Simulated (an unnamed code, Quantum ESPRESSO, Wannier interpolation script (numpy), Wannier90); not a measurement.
# Do two codes agree on the Hall response of ZrNb?, part 2 of 2

The same cell of ZrNb goes through two programs. Which numbers are robust?

unnamed code, and Quantum ESPRESSO with Wannier90; PBE, plane waves, spinors with spin–orbit coupling; Wannier interpolation.

So far. Step 4 (Interpolation on dense meshes): On the meshes from coarse to fine the spin Hall component z:xy at 300 K reads 10, -40 and -32 (hbar/e) S/cm. The last step changes it by about 24 %, so the sum is not converged. Step 5 (Self-consistent run, Quantum ESPRESSO): The run, held to time reversal, converged; its Fermi energy lies at 15.76 eV on this program's zero.

**9. Sums over the zone**

Level of this step: Wannier interpolation of PBE plane-wave DFT on spinors with spin-orbit coupling, PseudoDojo norm-conserving fully relativistic potentials; rigid bands, intrinsic parts (Wannier interpolation script (numpy)).

The same sums are made on Wannier90's model.

A script takes Wannier90's subspace and gauge as they are, with no iterations of its own, and reads the exact spin matrices. Pairs of states closer than 0.02 eV are damped in the spin and orbital sums (the key broadening serves the optics alone). Meshes are rounded to multiples of the Wannier mesh, and the results are averaged over the point group, which imposes its zeros and equalities. 

File berry.in:

```
seed = w
model = wannier90
reduce_mesh = true
fermi_energy = 15.76287
temperature = 300
threads = 2
electrons = 9
meshes = 15 15 9  35 35 21  55 55 33
outer_window = 10.0 51.75
frozen_window = 10.0 18.76
broadening = 0.1
```

Launch:

```bash
$ python berry.py berry.in
```

Log:

```text
Wannier interpolation of Berry-phase quantities

 bands 74, functions 36, k-points 75 (5 5 3), neighbours 8
 states in the outer window: 68 to 72; frozen: 10 to 18
 subspace: Omega_I = 37.8768 A^2 [...]; least singular value of the projections 3.15e-02; [...]; share on the trial orbitals 0.9524
 total spread 64.6377 A^2
   n      centre (A)                     spread (A^2)
   1    1.7202    0.0000    2.4347     2.4759
   2    1.7202    0.0000    2.4347     2.4759
   3    1.7202    0.0000    2.4347     2.5732
   4    1.7202    0.0000    2.4347     2.5732
   5    1.7202    0.0000    2.4347     2.5775
   6    1.7202    0.0000    2.4347     2.5775
[...]
sums are averaged over 16 operations of the point group (8 with time reversal)
 Fermi level of the model for 9 electrons at 300 K: 15.8066 eV (+44 meV from the typed one)
 model ready after 5 s

 anomalous Hall conductivity at the Fermi level (S/cm)
   mesh            T = 0: yz          zx          xy    |  T: yz          zx          xy       seconds   points summed
   15   15    9          0.0         0.0         0.0  |         0.0         0.0         0.0       2.7      2025
   35   35   21          0.0         0.0         0.0  |         0.0         0.0         0.0       6.0      4800
   55   55   33          0.0         0.0         0.0  |         0.0         0.0         0.0      19.9     16200
 mesh 15 15 9: spin Hall z:xy x:yz y:zx      63.7    -214.6     111.2; orbital    3584.6    2944.8    3931.2; Nernst   0.000   0.000   0.000
 mesh 35 35 21: spin Hall z:xy x:yz y:zx      -8.3    -176.4     -41.3; orbital    3485.5    3421.5    3865.1; Nernst   0.000   0.000   0.000
 mesh 55 55 33: spin Hall z:xy x:yz y:zx     -33.3    -176.7      -1.5; orbital    3446.4    3177.9    3849.5; Nernst   0.000   0.000   0.000
 largest part removed by the averaging on the shifted mesh 15 15 9 (noise of model and mesh): ahc 0, shc 280, ohc 621

 at the Fermi level, T = 300 K: states below 9.002, density of states 3.941 /eV a cell
[...]
plasma energies xx yy zz (eV):    7.658    7.404    7.444
[...]
spin Hall conductivity ((hbar/e) S/cm); rows current, columns field
   x         0.0        0.0        0.0
             0.0        0.0     -176.7
             0.0      191.2        0.0
   y         0.0        0.0       14.8
             0.0        0.0        0.0
            -1.5        0.0        0.0
   z         0.0      -33.3        0.0
            27.4        0.0        0.0
             0.0        0.0        0.0
 orbital (atom-centred) Hall conductivity ((hbar/e) S/cm); rows current, columns field
   x         0.0        0.0        0.0
             0.0        0.0     3177.9
             0.0    -3249.2        0.0
   y         0.0        0.0    -3154.9
             0.0        0.0        0.0
          3849.5        0.0        0.0
   z         0.0     3446.4        0.0
         -4073.1        0.0        0.0
             0.0        0.0        0.0
[...]
done after 33 s
```

Wall time 34 s (2 threads of Arm Neoverse V2, shared host); peak memory 0.4 GiB; 65 s of CPU time.

Counting electrons on the dense mesh moves the Fermi energy by +44 meV from the typed one; the mesh and smearing of the self-consistent run and the miss of the model all enter. All sums of the script use the moved value.

The model follows the run's bands within 1.5 eV of the Fermi energy to 29 meV r.m.s. and 104 meV at worst, inside the 50 and 400 meV that were set as limits.

On the meshes from coarse to fine the spin Hall component z:xy at 300 K reads 64, -8 and -33 (hbar/e) S/cm. The last step changes it by about 75 %, so the sum is not converged.

**10. Side by side**

Potentials: norm-conserving in the unnamed code, norm-conserving in Quantum ESPRESSO (the same PseudoDojo files). Cutoffs 890 and 952.4 eV, self-consistent meshes 7×7×5 and 7×7×5, smearing 0.05 and 0.05 eV.

```
                                              quantity  unnamed  Quantum ESPRESSO
                spin Hall conductivity ((hbar/e) S/cm)      -32               -33
miss along the path near the Fermi energy, r.m.s. (eV)  0.02763            0.0289
```

The runs together, line y:zx. The spin Hall conductivity, y:zx by shift of the Fermi energy, zero at the neutral filling; values in (hbar/e) S/cm:

```
shift of the Fermi energy (eV)  unnamed  Quantum ESPRESSO
                         -1.50     263               224
                         -1.25     322               313
                         -1.00     198               208
                         -0.75   -83.1              -193
                         -0.50    -343              -370
                         -0.25    -594              -521
                          0.00    4.30             -1.50
                          0.25    14.5              13.4
                          0.50   -75.3             -99.7
                          0.75    -373              -363
                          1.00    -414              -427
                          1.25    -206              -199
                          1.50    -173              -148
```

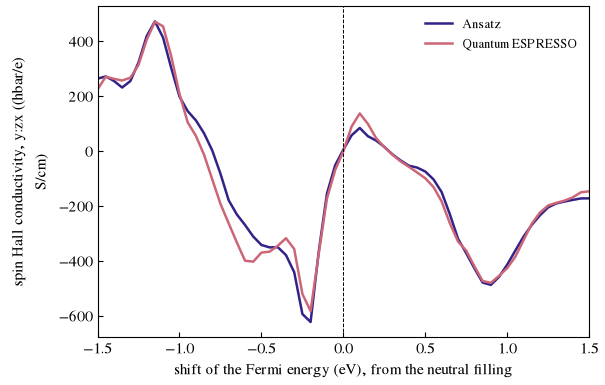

Spin Hall conductivity, y:zx, plotted against shift of the Fermi energy.

**11. Results**

* spin Hall conductivity, the unnamed code: -32 (hbar/e) S/cm
* spin Hall conductivity, Quantum ESPRESSO: -33 (hbar/e) S/cm

At the Fermi energy the spin Hall values are small in both programs, -32 and -33. In doubt for the unnamed code: the spin Hall value (not converged in the mesh; on the coarsest mesh the averaging over the point group removed a part that isn't small against it). In doubt for Quantum ESPRESSO: the spin Hall value (not converged in the mesh; on the coarsest mesh the averaging over the point group removed a part that isn't small against it). Over the scan the two curves (y:zx) lie furthest apart at a shift of -0.60 eV (-270 against -400), which is 21 % of the larger curve's peak. Both models are summed by one script on like meshes, so this tests the states and the Wannier functions, not the sum. The spin operators differ too: projected for the unnamed code, exact for Quantum ESPRESSO. postw90, at 0 K, on coarse meshes and at the typed Fermi energy (-44 meV from the one used above), gives a spin Hall component z:xy of -3.7 on 15×15×9; sums at 0 K on such meshes scatter, so these are rough checks. The orbital Hall values in the logs, 3284 and 3446, rest on different operators (the key l_leaves_out is set in one alone) and can't be compared. Only the intrinsic part is computed; wherever there are carriers, scattering adds side-jump and skew parts of either sign. The cell comes from a database of computed structures and need not be a phase that has been made.

[Logs and program files are shortened in this print: banners, set-up blocks, solver, clock and traceback lines can be left out without a mark of their own.]

[Logs are printed without paths, hosts, clocks, repeated set-up lines and the standing remarks that a program may print on its own settings, such as how far it seeks lower states.]

[Hosts, paths, dates, database ids (printed as entryN), source tags and the programs' standing remarks are cut or masked in the printed files.]

[Where a cell is said to come from a database of computed structures, the database is the Materials Project.]

[Lattice constants of own cells that a recipe calls measured were typed without a cited source.]

[This study's Quantum ESPRESSO runs used version 7.5.]
